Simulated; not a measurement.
# GeH3F (singlet): one geometry, many settings at distance Ge1–F2 = 2.419 Å

What do other methods and options give for GeH3F (singlet) at this geometry, and how long do they take?

Program: an electronic-structure code, Gaussian basis. Level of theory: the settings change from run to run. These are calculated values, not measurements.

36 further runs of the same task are left out: 7 for a known fault of the program, 1 for a mislabelled method, 26 that didn't finish, 2 set aside as unsound or not needed.

### 1 What is computed

The geometry derives from a PBE0/def2-TZVP stationary point (not a proven minimum). One bond is set to the value named and the two fragments are kept rigid. No spin-orbit coupling is included. The filled d shell of Ge may be among the frozen orbitals whatever the setting's name suggests; the logs give the count.

5 atoms, charge 0, spin multiplicity 1.

Atoms are counted from 1 here; the program's logs count them from 0.

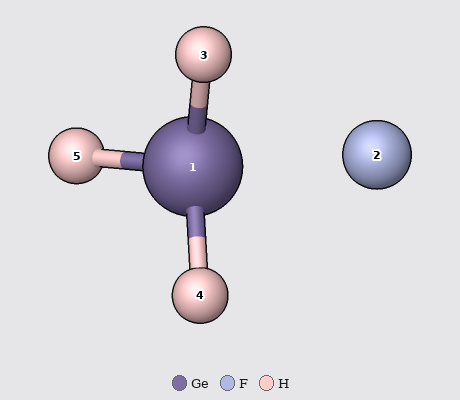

The structure; germanium purple, fluorine light blue, hydrogen pink; atoms are numbered from 1 in the order of the file.

### 2 BCCD on RHF/cc-pVDZ

The input, in.yaml:

```yaml
crystal:
  periodic: [false, false, false]
  atoms:
    - {symbol: Ge, position_ang: [-0.471767, -0.003375, 0.002169]}
    - {symbol: F, position_ang: [1.947145, 0.013928, -0.008950]}
    - {symbol: H, position_ang: [-0.911193, 1.465490, 0.005108]}
    - {symbol: H, position_ang: [-0.889541, -0.743206, 1.278406]}
    - {symbol: H, position_ang: [-0.901271, -0.741612, -1.271094]}
basis:
  gaussian: {orbitals: cc-pVDZ}
magnetization: {spin_polarized: false}
correlation: {method: bccd, electrons: outside_noble_gas}
```

Command:

```
dft run in.yaml --threads 1 --pin off --events-out ev --progress --plain --max-ram 2393MiB
```

The log of the run, shortened:

```text
Functional definition: HF
  name "HF"
  cite "Fock, Z. Phys. 61, 126 (1930) doi:10.1007/BF01340294"
  parent pbe
[...]
586 factors; integrals over basis functions are off by at most 9.6e-4 eV
[...]
mean field -59224.08019925 eV, -2176.4448037990 hartree, gradient 1.6e-6 eV, S^2 0.000000; 0 other end points of the search recorded, 0 dependent functions left out; unrestricted orbitals would lower it
15 core orbitals not correlated: weight in the atoms' cores, before any rotation towards them, 1.000 or more for the frozen orbitals, at most 0.000 for the correlated occupied ones
reference -59224.08019925 eV, -2176.4448037990 hartree; 7, 7 occupied and 34, 34 virtual orbitals, 586 factors
second order -8.21779954 eV of doubles, -0.00000000 eV of singles
cycle   1  -8.39268633 eV  change   -1.7e-1 eV  update   1.2e-1
[...]
cycle  12  -8.84049641 eV  change    3.7e-7 eV  update   3.3e-6
Total energy: -59232.92069566 eV, -2176.7696860497 hartree
```

Run time: 0.75 s. Hardware: 1 thread of Intel Xeon 6975P-C, shared host.

From the report: correlation -8.8405 eV; largest double amplitude 0.12.

### 3 CISD/6-31G

in.yaml: that of step 2 with these lines changed.

```diff
@@ -9,4 +9,4 @@
 basis:
-  gaussian: {orbitals: cc-pVDZ}
-magnetization: {spin_polarized: false}
-correlation: {method: bccd, electrons: outside_noble_gas}
+  gaussian: {orbitals: 6-31G, fitting: {mean_field: def2-universal-jkfit}}
+correlation: {active_space: {ras: {orbitals: [7, 0, 22], electrons: 14, max_holes: 2, max_particles: 2}, fixed_orbitals: true}}
+output: {forces: true}
```

Same command.

The log of the run, shortened:

```text
Functional definition: HF
  name "HF"
  cite "Fock, Z. Phys. 61, 126 (1930) doi:10.1007/BF01340294"
  parent pbe
[...]
397 factors; integrals over basis functions are off by at most 8.0e-2 eV
[...]
mean field -59214.74270752 eV, -2176.1016573071 hartree, gradient 2.2e-6 eV, S^2 0.000000; 0 other end points of the search recorded, 0 dependent functions left out
reference -59214.74270752 eV, -2176.1016573071 hartree; 22, 22 occupied and 22, 22 virtual orbitals, 397 factors
state -59220.16146469 eV, -2176.3007929601 hartree
[...]
Total energy: -59220.16146469 eV, -2176.3007929601 hartree
Atom 0 at    -0.471767    -0.003375     0.002169 Å, force     3.645760     0.026091    -0.016758 eV/Å
Atom 1 at     1.947145     0.013928    -0.008950 Å, force    -4.209808    -0.030114     0.019350 eV/Å
Atom 2 at    -0.911193     1.465490     0.005108 Å, force     0.186501     0.213538    -0.000725 eV/Å
Atom 3 at    -0.889541    -0.743206     1.278406 Å, force     0.189619    -0.104873     0.182843 eV/Å
Atom 4 at    -0.901271    -0.741612    -1.271094 Å, force     0.187928    -0.104643    -0.184711 eV/Å
Dipole moment:    -1.042099    -0.007455     0.004790 e Å
```

Wall time 0.72 s (1 thread of Intel Xeon 6975P-C, shared host).

From the report: 17,383 determinants.

### 4 NEVPT2(2,3)/cc-pVDZ

in.yaml: that of step 3 with these lines changed.

```diff
@@ -9,4 +9,4 @@
 basis:
-  gaussian: {orbitals: 6-31G, fitting: {mean_field: def2-universal-jkfit}}
-correlation: {active_space: {ras: {orbitals: [7, 0, 22], electrons: 14, max_holes: 2, max_particles: 2}, fixed_orbitals: true}}
+  gaussian: {orbitals: cc-pVDZ}
+correlation: {method: sc_nevpt2, electrons: outside_noble_gas, active_space: {window: {electrons: 2, orbitals: 3}, states: [{multiplicity: 1, weights: [1, 1, 1, 0.5]}, {multiplicity: 3, weights: [1]}]}}
 output: {forces: true}
```

Same command.

The log of the run, shortened:

```text
Functional definition: HF
  name "HF"
  cite "Fock, Z. Phys. 61, 126 (1930) doi:10.1007/BF01340294"
  parent pbe
[...]
1064 factors; integrals over basis functions are off by at most 1.7e-7 eV
[...]
mean field -59224.08035984 eV, -2176.4448097007 hartree, gradient 3.0e-6 eV, S^2 0.000000; 0 other end points of the search recorded, 0 dependent functions left out; unrestricted orbitals would lower it
reference -59224.08035984 eV, -2176.4448097007 hartree; 22, 22 occupied and 34, 34 virtual orbitals, 1064 factors
state -59221.61706093 eV, -2176.3542851353 hartree
state -59221.46682561 eV, -2176.3487640894 hartree
state -59216.31583644 eV, -2176.1594687286 hartree
state -59204.38544651 eV, -2175.7210349855 hartree
state -59221.61706093 eV, -2176.3542851353 hartree; corrected -59233.76815875 eV, -2176.8008297438 hartree
state -59221.46682561 eV, -2176.3487640894 hartree; corrected -59228.52925075 eV, -2176.6083034260 hartree
state -59216.31583644 eV, -2176.1594687286 hartree; corrected -59223.62875918 eV, -2176.4282136823 hartree
[...]
WARN: the results are in doubt because the forces break the atoms' symmetry
WARN: the results are in doubt because a perturber lies 4.875 eV below the state at -59204.38544651 eV, -2175.7210349855 hartree; its orbitals belong in the active space
WARN: the results are in doubt because close orbitals or states may skew the forces
Total energy: -59226.98561532 eV, -2176.5515758702 hartree
Atom 0 at    -0.471767    -0.003375     0.002169 Å, force    -0.916023     8.217193     4.790878 eV/Å
Atom 1 at     1.947145     0.013928    -0.008950 Å, force     0.844280     0.022799     0.104810 eV/Å
Atom 2 at    -0.911193     1.465490     0.005108 Å, force     1.630323    -0.879188    -1.656329 eV/Å
Atom 3 at    -0.889541    -0.743206     1.278406 Å, force     0.146796    -3.689576    -1.580549 eV/Å
Atom 4 at    -0.901271    -0.741612    -1.271094 Å, force    -1.705375    -3.671227    -1.658810 eV/Å
Dipole moment:    -0.024225    -0.365051    -0.167076 e Å
In doubt: the forces break the atoms' symmetry
In doubt: a perturber lies 4.875 eV below the state at -59204.38544651 eV, -2175.7210349855 hartree; its orbitals belong in the active space
In doubt: close orbitals or states may skew the forces
```

Wall time 14 s (1 thread of Intel Xeon 6975P-C, shared host).

From the report: 9 determinants; active occupations (of the averaged states) 1.11, 0.67, 0.22. Mind the lines of doubt at the end of the log.

### 5 CCSDTQ on UHF/STO-3G

The input, in.yaml:

```yaml
crystal:
  periodic: [false, false, false]
  atoms:
    - {symbol: Ge, position_ang: [-0.471767, -0.003375, 0.002169]}
    - {symbol: F, position_ang: [1.947145, 0.013928, -0.008950]}
    - {symbol: H, position_ang: [-0.911193, 1.465490, 0.005108]}
    - {symbol: H, position_ang: [-0.889541, -0.743206, 1.278406]}
    - {symbol: H, position_ang: [-0.901271, -0.741612, -1.271094]}
basis:
  gaussian: {orbitals: STO-3G}
magnetization: {spin_polarized: true, initial_magnetization: 0}
correlation: {method: ccsdtq, electrons: outside_noble_gas}
accuracy: high
scf: {lower_state_search: off}
```

The command is unchanged.

The log of the run, shortened:

```text
Functional definition: HF
  name "HF"
  cite "Fock, Z. Phys. 61, 126 (1930) doi:10.1007/BF01340294"
  parent pbe
[...]
372 factors; integrals over basis functions are off by at most 2.2e-8 eV
[...]
mean field -58542.39043965 eV, -2151.3931671998 hartree, gradient 1.0e-8 eV, S^2 0.000000; 0 other end points of the search recorded, 0 dependent functions left out
15 core orbitals not correlated, not the lowest: weight in the atoms' cores, before any rotation towards them, 0.748 or more for the frozen orbitals, at most 0.246 for the correlated occupied ones
reference -58542.39043965 eV, -2151.3931671998 hartree; 7, 7 occupied and 4, 4 virtual orbitals, 372 factors
second order -2.25204227 eV of doubles, -0.00000000 eV of singles
cycle   1  -2.73461011 eV  change   -8.6e-1 eV  update   1.2e-1
[...]
cycle  35  -3.75787690 eV  change  -3.3e-11 eV  update  8.6e-10
WARN: these amplitudes may be one of several solutions (largest doubles amplitude 0.40, level shift 3.52 eV)
Total energy: -58546.14831655 eV, -2151.5312666288 hartree
Checks for a lower state left out: stability, starts, cluster_reference, orbital_swaps, neighbouring_geometries, increment
```

Run time: 59 s. Hardware: 1 thread of Intel Xeon 6975P-C, shared host; peak memory 1 GiB.

From the report: ⟨S²⟩ of the determinant 0.000 (pure singlet: 0.00); correlation -3.7579 eV; T1 0.020; largest double amplitude 0.40. The report flags that the cluster equations may have other roots.

### 6 All runs side by side

 † marks a result that the program doubts.

| level | correlated | functions | energy (eV) | time |
| --- | --- | --- | --- | --- |
| BCCD on RHF/cc-pVDZ | outside noble gas | 56 | -59232.9207 | 0.75 s |
| CISD/6-31G | outside noble gas | 44 | -59220.1615 | 0.72 s |
| NEVPT2(2,3)/cc-pVDZ (mean of several states) † | outside noble gas | 56 | -59226.9856 | 14 s |
| CCSDTQ on UHF/STO-3G † | outside noble gas | 26 | -58546.1483 | 59 s |

### 7 What came out

```
quantity                         value
    runs                             4
quickest            CISD/6-31G, 0.72 s
 slowest  CCSDTQ on UHF/STO-3G †, 59 s
```

Total energies in different bases, with other cores or another treatment of relativity can't be set against each other. CCSDTQ on UHF/STO-3G † took 81 times as long as CISD/6-31G; the jobs differ in more than the method.
